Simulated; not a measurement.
## Run report: Si4NH11, molecular dynamics

The run: molecular dynamics of Si4NH11, SMILES [SiH3][SiH2]N[SiH2][SiH3]. Method and program: RKS r2SCAN-rvv10/6-31G*.

The geometry comes from this level: PBE0-D4/def2-TZVP.

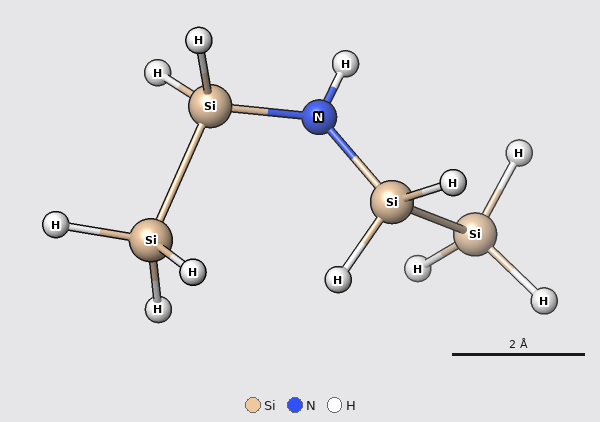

Figure 1. The starting structure (ball-and-stick view, seen at a tilt). Bond lengths as drawn: H–N 1.01 Å, H–Si 1.49 Å, N–Si 1.73 Å and Si–Si 2.34 Å.

### Key numbers

| quantity | value |
| --- | --- |
| outcome | finished |
| mean temperature over the second half | 351 K |
| trajectory | 20 steps, 10 fs |
| ensemble | nvt_nose_hoover |
| temperature in the input | 700 K |
| time step | 0.5 fs |
| potential energy (last step) | −33170.6171 eV |
| SCF solution under orbital rotations (last step) | stable |
| largest force (length of the vector) (last step) | 3.046 eV/Å |
| dipole moment (last step) | 0.45 D |
| hardware | 2 CPU threads, shared host |
| wall time | 2.4 min (CPU time 4.8 min) |
| peak memory | 0.65 GiB |

### Notes

So short a trajectory is not equilibrated. The temperature stays far from the 700 K of the thermostat over the second half: the run isn't equilibrated.

### Input file
```yaml
crystal:
  periodic: [false, false, false]
  atoms:
    - {symbol: Si, position_ang: [-1.171720, -2.839920, -0.413067]}
    - {symbol: Si, position_ang: [0.341900, -1.219397, 0.342750]}
    - {symbol: N, position_ang: [0.687009, -0.081289, -0.912220]}
    - {symbol: Si, position_ang: [0.832827, 1.642223, -0.820340]}
    - {symbol: Si, position_ang: [-0.062967, 2.478091, 1.175228]}
    - {symbol: H, position_ang: [-2.488641, -2.223918, -0.729460]}
    - {symbol: H, position_ang: [-0.646366, -3.476653, -1.654351]}
    - {symbol: H, position_ang: [-1.368051, -3.902764, 0.610281]}
    - {symbol: H, position_ang: [1.562942, -1.905470, 0.861187]}
    - {symbol: H, position_ang: [-0.243589, -0.449594, 1.474137]}
    - {symbol: H, position_ang: [0.923711, -0.482764, -1.809725]}
    - {symbol: H, position_ang: [2.253676, 2.092221, -0.919039]}
    - {symbol: H, position_ang: [0.119412, 2.265155, -1.972256]}
    - {symbol: H, position_ang: [0.708037, 2.029400, 2.365090]}
    - {symbol: H, position_ang: [0.016876, 3.963753, 1.099110]}
    - {symbol: H, position_ang: [-1.487956, 2.088326, 1.347075]}
basis:
  gaussian: {orbitals: "6-31G*"}
hamiltonian: {xc: {name: r2SCAN}, dispersion: rvv10}
md: {timestep: 0.5 fs, n_steps: 20, ensemble: nvt_nose_hoover, temperature: 700, initial_velocities: maxwell_boltzmann, seed: 515}
```

Command:
```bash
dft run in.yaml --threads 2 --pin off --events-out ev --progress --plain --max-ram 32768MiB --backend cpu
```

### Log
```
Functional definition: r2SCAN+rVV10
  name "r2SCAN+rVV10"
  cite "Furness, Kaplan, Ning, Perdew & Sun, J. Phys. Chem. Lett. 11, 8208 (2020) doi:10.1021/acs.jpclett.0c02405"
  cite "Furness, Kaplan, Ning, Perdew & Sun, J. Phys. Chem. Lett. 11, 9248 (2020) doi:10.1021/acs.jpclett.0c03077"
  cite "Vydrov & Van Voorhis, J. Chem. Phys. 133, 244103 (2010) doi:10.1063/1.3521275"
  cite "Sabatini, Gorni & de Gironcoli, Phys. Rev. B 87, 041108(R) (2013) doi:10.1103/PhysRevB.87.041108"
  cite "Ning et al., Phys. Rev. B 106, 075422 (2022) doi:10.1103/PhysRevB.106.075422"
  parent "r2scan"
  parameter k0 = 0.174
  parameter k1 = 0.065
  parameter a1 = 4.9479
  exchange = r2scan_x(k0 = k0, k1 = k1, a1 = a1)
  correlation = r2scan_c + rvv10(11.95, 0.0093)
1496 factors; their error is unknown
mean field evaluation 1: about -33164.9999 eV, gradient 5.6e1 eV
mean field evaluation 2: about -33145.3624 eV, gradient 1.0e2 eV
mean field evaluation 4: about -33171.5231 eV, gradient 3.1e0 eV
mean field evaluation 8: about -33171.5584 eV, gradient 2.8e-2 eV
mean field evaluation 16: about -33171.4171 eV, gradient 2.3e-5 eV
mean field -33171.41707691 eV, -1219.0270931824 hartree, gradient 2.2e-5 eV, S^2 0.000000; 0 other end points of the search recorded, 0 dependent functions left out
the calculation of the forces begins
reference -33171.41709270 eV, -1219.0270937628 hartree; 37, 37 occupied and 76, 76 virtual orbitals, 1496 factors
md step     0: t =     0.00 fs  T =   700.0 K  F+E_penalty+E_count = -33171.41707691 eV  E_kin = 1.266748 eV  conserved = -33170.15032892 eV  (26 SCF iters)
these checks for a lower state are left out or cut short: starts, cluster_reference, orbital_swaps, neighbouring_geometries, increment
1496 factors; their error is unknown
mean field -33171.39746055 eV, -1219.0263722944 hartree, gradient 1.0e-5 eV, S^2 0.000000; 0 other end points of the search recorded, 0 dependent functions left out
[... from here on the field's lines of each further geometry are left out, up to the last ...]
md step     1: t =     0.50 fs  T =   689.3 K  F+E_penalty+E_count = -33171.39746055 eV  E_kin = 1.247422 eV  conserved = -33170.15003904 eV  (28 SCF iters)
md step     2: t =     1.00 fs  T =   662.9 K  F+E_penalty+E_count = -33171.34912510 eV  E_kin = 1.199674 eV  conserved = -33170.14945229 eV  (28 SCF iters)
md step     3: t =     1.50 fs  T =   625.7 K  F+E_penalty+E_count = -33171.28105370 eV  E_kin = 1.132309 eV  conserved = -33170.14875004 eV  (28 SCF iters)
md step     4: t =     2.00 fs  T =   583.5 K  F+E_penalty+E_count = -33171.20404402 eV  E_kin = 1.055927 eV  conserved = -33170.14813302 eV  (28 SCF iters)
md step     5: t =     2.50 fs  T =   541.5 K  F+E_penalty+E_count = -33171.12767109 eV  E_kin = 0.979979 eV  conserved = -33170.14772543 eV  (28 SCF iters)
md step     6: t =     3.00 fs  T =   503.3 K  F+E_penalty+E_count = -33171.05836106 eV  E_kin = 0.910881 eV  conserved = -33170.14754010 eV  (28 SCF iters)
md step     7: t =     3.50 fs  T =   470.7 K  F+E_penalty+E_count = -33170.99915071 eV  E_kin = 0.851739 eV  conserved = -33170.14750945 eV  (28 SCF iters)
md step     8: t =     4.00 fs  T =   443.9 K  F+E_penalty+E_count = -33170.95065666 eV  E_kin = 0.803251 eV  conserved = -33170.14755251 eV  (28 SCF iters)
md step     9: t =     4.50 fs  T =   422.7 K  F+E_penalty+E_count = -33170.91227998 eV  E_kin = 0.764867 eV  conserved = -33170.14761991 eV  (28 SCF iters)
md step    10: t =     5.00 fs  T =   406.5 K  F+E_penalty+E_count = -33170.88297119 eV  E_kin = 0.735551 eV  conserved = -33170.14769951 eV  (28 SCF iters)
md step    11: t =     5.50 fs  T =   394.6 K  F+E_penalty+E_count = -33170.86143498 eV  E_kin = 0.713998 eV  conserved = -33170.14780246 eV  (28 SCF iters)
md step    12: t =     6.00 fs  T =   386.0 K  F+E_penalty+E_count = -33170.84597885 eV  E_kin = 0.698498 eV  conserved = -33170.14794482 eV  (28 SCF iters)
md step    13: t =     6.50 fs  T =   379.5 K  F+E_penalty+E_count = -33170.83427391 eV  E_kin = 0.686716 eV  conserved = -33170.14813458 eV  (28 SCF iters)
md step    14: t =     7.00 fs  T =   373.3 K  F+E_penalty+E_count = -33170.82323823 eV  E_kin = 0.675574 eV  conserved = -33170.14836672 eV  (28 SCF iters)
md step    15: t =     7.50 fs  T =   365.5 K  F+E_penalty+E_count = -33170.80917734 eV  E_kin = 0.661410 eV  conserved = -33170.14860948 eV  (28 SCF iters)
md step    16: t =     8.00 fs  T =   353.9 K  F+E_penalty+E_count = -33170.78831671 eV  E_kin = 0.640506 eV  conserved = -33170.14880407 eV  (28 SCF iters)
md step    17: t =     8.50 fs  T =   337.1 K  F+E_penalty+E_count = -33170.75774812 eV  E_kin = 0.610031 eV  conserved = -33170.14887157 eV  (28 SCF iters)
md step    18: t =     9.00 fs  T =   314.6 K  F+E_penalty+E_count = -33170.71667668 eV  E_kin = 0.569268 eV  conserved = -33170.14873036 eV  (27 SCF iters)
md step    19: t =     9.50 fs  T =   287.8 K  F+E_penalty+E_count = -33170.66764601 eV  E_kin = 0.520801 eV  conserved = -33170.14833602 eV  (28 SCF iters)
the calculation of the forces begins
reference -33170.61714741 eV, -1218.9976963156 hartree; 37, 37 occupied and 76, 76 virtual orbitals, 1496 factors
1496 factors; their error is unknown
mean field evaluation 192: about -33170.6171 eV, gradient 3.8e-4 eV
mean field -33170.61713171 eV, -1218.9976957385 hartree, gradient 1.2e-5 eV, S^2 0.000000; 1 other end points of the search recorded, 0 dependent functions left out
the calculation of the forces begins
reference -33170.61714741 eV, -1218.9976963156 hartree; 37, 37 occupied and 76, 76 virtual orbitals, 1496 factors
md step    20: t =    10.00 fs  T =   260.3 K  F+E_penalty+E_count = -33170.61713171 eV  E_kin = 0.471063 eV  conserved = -33170.14772857 eV  (27 SCF iters)
```

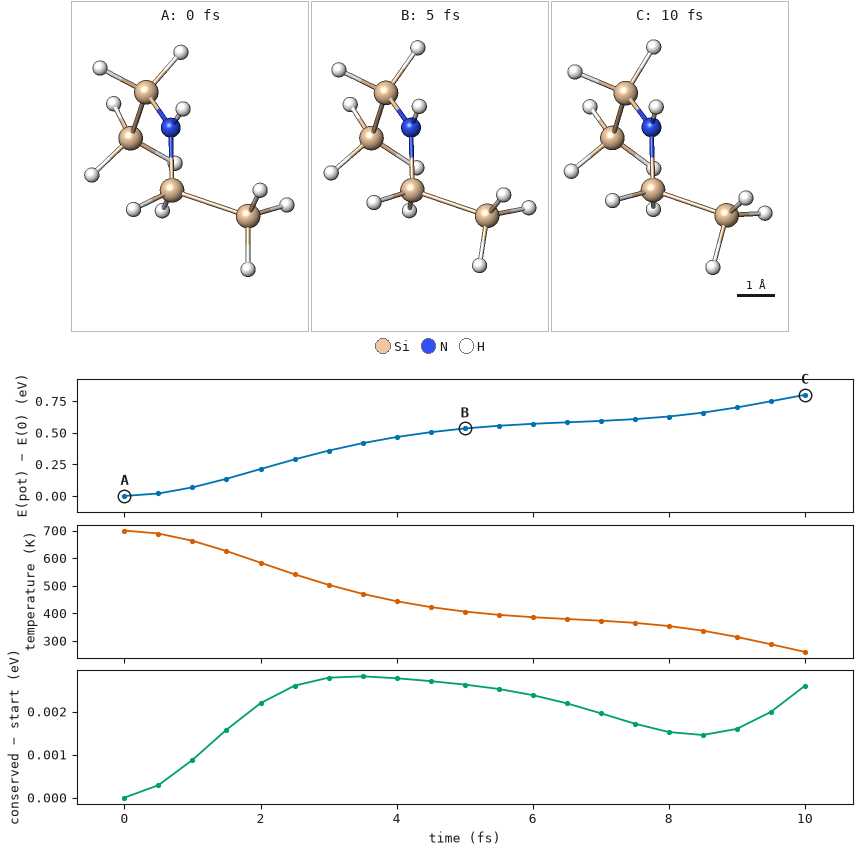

Figure 2. Frames of the molecular dynamics (ball-and-stick, seen at an oblique angle) above the curves, on which the letters mark them. The trajectory kept here has 21 frames over 10 fs. The temperature starts at 700 K, ranges from 260 to 700 K and averages 351 K over the second half. The potential energy ends 0.800 eV above its first value. The conserved quantity stays within 0.0028 eV. After an unweighted best fit of the last frame on the first, the root-mean-square displacement is 0.22 Å, and H8 has moved furthest (0.39 Å).

```
Total energy: -33170.61714741 eV, -1218.9976963156 hartree
Atom 0 at    -1.166587    -2.770149    -0.384630 Å, force     1.093741    -2.735612     0.775176 eV/Å
Atom 1 at     0.338506    -1.254439     0.308694 Å, force     1.470958     0.086455    -1.234350 eV/Å
Atom 2 at     0.660620    -0.066433    -0.920626 Å, force    -0.258300    -0.170357     0.347209 eV/Å
Atom 3 at     0.848621     1.619462    -0.798175 Å, force     0.810091     1.636912    -0.054679 eV/Å
Atom 4 at    -0.102065     2.476792     1.159095 Å, force     1.213597    -0.416630    -0.052907 eV/Å
Atom 5 at    -2.521055    -2.307960    -0.509117 Å, force    -1.024300     0.305268     0.171995 eV/Å
Atom 6 at    -0.857161    -3.613841    -1.549458 Å, force     0.146652     0.185301    -0.691655 eV/Å
Atom 7 at    -0.880642    -3.946905     0.648962 Å, force    -0.782090     1.053634    -0.417132 eV/Å
Atom 8 at     1.711949    -1.869759     0.615883 Å, force    -0.845723     0.074250     0.498183 eV/Å
Atom 9 at    -0.461508    -0.558040     1.284262 Å, force     0.013654     0.467876     1.141384 eV/Å
Atom 10 at     1.088231    -0.397153    -1.763171 Å, force     0.232560    -0.558471    -0.647597 eV/Å
Atom 11 at     2.292127     2.152896    -0.724831 Å, force    -0.407101    -0.404899     0.117241 eV/Å
Atom 12 at     0.447066     2.212731    -2.102199 Å, force    -0.339656     0.128212    -0.030744 eV/Å
Atom 13 at     0.822103     1.979561     2.233272 Å, force    -0.157224    -0.054645    -0.018019 eV/Å
Atom 14 at     0.087859     3.941466     1.219905 Å, force    -0.394727     0.264427    -0.091628 eV/Å
Atom 15 at    -1.411356     1.900969     1.423841 Å, force    -0.772133     0.138281     0.187521 eV/Å
Dipole moment:    -0.035057    -0.031402    -0.080668 e Å
```

### Trajectory as extended XYZ (Å, eV, eV/Å), 6 of the 21 frames kept, from step=0 to step=20
```
16
Properties=species:S:1:pos:R:3:forces:R:3 step=0 time_fs=0.0 energy=-33171.41708 temperature=700.0
Si   -1.1717   -2.8399   -0.4131    0.0866   0.0907   0.0506
Si    0.3419   -1.2194    0.3427   -0.1084  -0.2875   0.1882
N     0.6870   -0.0813   -0.9122   -0.0635  -0.0070  -0.0375
Si    0.8328    1.6422   -0.8203    0.0032   0.2995   0.0880
Si   -0.0630    2.4781    1.1752    0.0513  -0.0217  -0.1042
H    -2.4886   -2.2239   -0.7295   -0.0588   0.0042  -0.0202
H    -0.6464   -3.4767   -1.6544   -0.0002  -0.0364  -0.0511
H    -1.3681   -3.9028    0.6103   -0.0261  -0.0589   0.0296
H     1.5629   -1.9055    0.8612    0.0518  -0.0429   0.0597
H    -0.2436   -0.4496    1.4741   -0.0095   0.0005   0.0370
H     0.9237   -0.4828   -1.8097    0.0727  -0.1136  -0.2654
H     2.2537    2.0922   -0.9190    0.0640   0.0631  -0.0164
H     0.1194    2.2652   -1.9723   -0.0189   0.0522  -0.0529
H     0.7080    2.0294    2.3651    0.0197  -0.0022   0.0591
H     0.0169    3.9638    1.0991   -0.0061   0.0620   0.0151
H    -1.4880    2.0883    1.3471   -0.0578  -0.0021   0.0204
16
Properties=species:S:1:pos:R:3:forces:R:3 step=4 time_fs=2.0 energy=-33171.20404 temperature=583.5
Si   -1.1695   -2.8251   -0.4040   -0.4411   0.4818  -1.4097
Si    0.3429   -1.2286    0.3356   -0.8530   0.6749   0.3031
N     0.6817   -0.0776   -0.9129   -0.3348   0.3226   0.8287
Si    0.8369    1.6347   -0.8149   -0.5003   0.6895  -0.2181
Si   -0.0702    2.4783    1.1719   -0.3698  -0.0761  -0.0425
H    -2.5565   -2.2079   -0.7071    0.8055  -0.4232   0.2347
H    -0.6759   -3.5500   -1.6541   -0.1721   0.4330   0.3137
H    -1.2379   -3.8828    0.5659   -0.3074  -0.7503   0.8771
H     1.5807   -1.8786    0.7706    0.3890  -0.2971   0.4536
H    -0.3435   -0.4300    1.4677    0.5752  -0.5297  -0.5165
H     0.9590   -0.4418   -1.7907    0.3313  -0.6321  -1.1476
H     2.2303    2.1044   -0.8856    0.5067   0.1058   0.0203
H     0.1866    2.2649   -2.0269    0.0324  -0.1018   0.2710
H     0.7367    2.0230    2.3362   -0.0151  -0.0377   0.0746
H     0.0535    3.9771    1.1260   -0.1826  -0.2049  -0.0055
H    -1.5119    2.0155    1.3645    0.5362   0.3451  -0.0368
16
Properties=species:S:1:pos:R:3:forces:R:3 step=8 time_fs=4.0 energy=-33170.95066 temperature=443.9
Si   -1.1678   -2.8098   -0.3967   -0.7144   0.0119  -1.7594
Si    0.3428   -1.2370    0.3289   -0.9829   1.0932   0.2273
N     0.6757   -0.0732   -0.9117    0.0147  -0.1833  -0.3230
Si    0.8404    1.6282   -0.8098   -0.5801   1.1053  -0.4737
Si   -0.0780    2.4784    1.1686   -0.4123  -0.1645   0.0491
H    -2.5952   -2.2072   -0.6762    1.1278  -0.5776   0.3489
H    -0.7117   -3.6074   -1.6427   -0.2264   0.7462   0.4263
H    -1.1189   -3.8892    0.5528   -0.4213  -0.7003   0.9937
H     1.6122   -1.8625    0.6966    0.3512  -0.3559   0.6350
H    -0.4221   -0.4297    1.4428    0.9238  -0.7297  -0.6421
H     1.0047   -0.4219   -1.8085   -0.0449  -0.2811   0.0057
H     2.2252    2.1203   -0.8513    0.5984   0.0537   0.0775
H     0.2548    2.2609   -2.0714    0.0180  -0.1935   0.4899
H     0.7648    2.0152    2.3100   -0.0801  -0.0528   0.0388
H     0.0832    3.9829    1.1526   -0.3255  -0.3435  -0.0363
H    -1.5165    1.9556    1.3806    0.7540   0.5721  -0.0578
16
Properties=species:S:1:pos:R:3:forces:R:3 step=12 time_fs=6.0 energy=-33170.84598 temperature=386.0
Si   -1.1671   -2.7945   -0.3917   -0.5071  -1.1924  -1.0512
Si    0.3415   -1.2440    0.3225   -0.3932   0.9810  -0.0204
N     0.6697   -0.0692   -0.9115    0.4355  -0.6585  -1.3999
Si    0.8431    1.6232   -0.8053   -0.1740   1.4841  -0.5467
Si   -0.0862    2.4783    1.1653   -0.0691  -0.2856   0.1082
H    -2.5924   -2.2278   -0.6323    0.8852  -0.4685   0.3414
H    -0.7558   -3.6369   -1.6158   -0.1681   0.8063   0.2621
H    -1.0162   -3.9200    0.5755   -0.5591   0.0881   0.4206
H     1.6558   -1.8594    0.6464   -0.1083  -0.2058   0.6334
H    -0.4663   -0.4563    1.3945    0.9519  -0.5944  -0.3635
H     1.0486   -0.4131   -1.8267   -0.4945   0.0661   1.0913
H     2.2418    2.1379   -0.8141    0.2926  -0.1148   0.1273
H     0.3235    2.2498   -2.0978   -0.0727  -0.1783   0.5047
H     0.7897    2.0054    2.2852   -0.1460  -0.0551  -0.0145
H     0.1006    3.9763    1.1778   -0.4120  -0.2794  -0.0677
H    -1.4936    1.9169    1.3946    0.5388   0.6073  -0.0252
16
Properties=species:S:1:pos:R:3:forces:R:3 step=16 time_fs=8.0 energy=-33170.78832 temperature=353.9
Si   -1.1670   -2.7808   -0.3881    0.2163  -2.2465  -0.0546
Si    0.3396   -1.2496    0.3160    0.5667   0.5587  -0.5435
N     0.6647   -0.0670   -0.9147    0.3426  -0.6248  -1.0573
Si    0.8456    1.6202   -0.8015    0.3950   1.6881  -0.3745
Si   -0.0945    2.4778    1.1622    0.5639  -0.3831   0.0717
H    -2.5575   -2.2657   -0.5756    0.0636  -0.1226   0.2523
H    -0.8060   -3.6363   -1.5796   -0.0236   0.5896  -0.1486
H    -0.9349   -3.9479    0.6145   -0.7147   0.7895  -0.1408
H     1.6951   -1.8641    0.6203   -0.6113  -0.0192   0.5679
H    -0.4752   -0.5047    1.3334    0.6110  -0.1432   0.2952
H     1.0752   -0.4032   -1.8075   -0.4028  -0.0701   0.7506
H     2.2692    2.1510   -0.7721   -0.1304  -0.3014   0.1409
H     0.3893    2.2323   -2.1056   -0.2091  -0.0568   0.3027
H     0.8092    1.9935    2.2600   -0.1773  -0.0547  -0.0417
H     0.1024    3.9595    1.2005   -0.4323  -0.0353  -0.0874
H    -1.4512    1.9009    1.4079   -0.0576   0.4318   0.0672
16
Properties=species:S:1:pos:R:3:forces:R:3 step=20 time_fs=10.0 energy=-33170.61713 temperature=260.3
Si   -1.1666   -2.7701   -0.3846    1.0937  -2.7356   0.7752
Si    0.3385   -1.2544    0.3087    1.4710   0.0865  -1.2344
N     0.6606   -0.0664   -0.9206   -0.2583  -0.1704   0.3472
Si    0.8486    1.6195   -0.7982    0.8101   1.6369  -0.0547
Si   -0.1021    2.4768    1.1591    1.2136  -0.4166  -0.0529
H    -2.5211   -2.3080   -0.5091   -1.0243   0.3053   0.1720
H    -0.8572   -3.6138   -1.5495    0.1467   0.1853  -0.6917
H    -0.8806   -3.9469    0.6490   -0.7821   1.0536  -0.4171
H     1.7119   -1.8698    0.6159   -0.8457   0.0742   0.4982
H    -0.4615   -0.5580    1.2843    0.0137   0.4679   1.1414
H     1.0882   -0.3972   -1.7632    0.2326  -0.5585  -0.6476
H     2.2921    2.1529   -0.7248   -0.4071  -0.4049   0.1172
H     0.4471    2.2127   -2.1022   -0.3397   0.1282  -0.0307
H     0.8221    1.9796    2.2333   -0.1572  -0.0546  -0.0180
H     0.0879    3.9415    1.2199   -0.3947   0.2644  -0.0916
H    -1.4114    1.9010    1.4238   -0.7721   0.1383   0.1875
```

Hardware: 2 threads of AMD EPYC 7R13. The machine was shared, and the program was a development build.
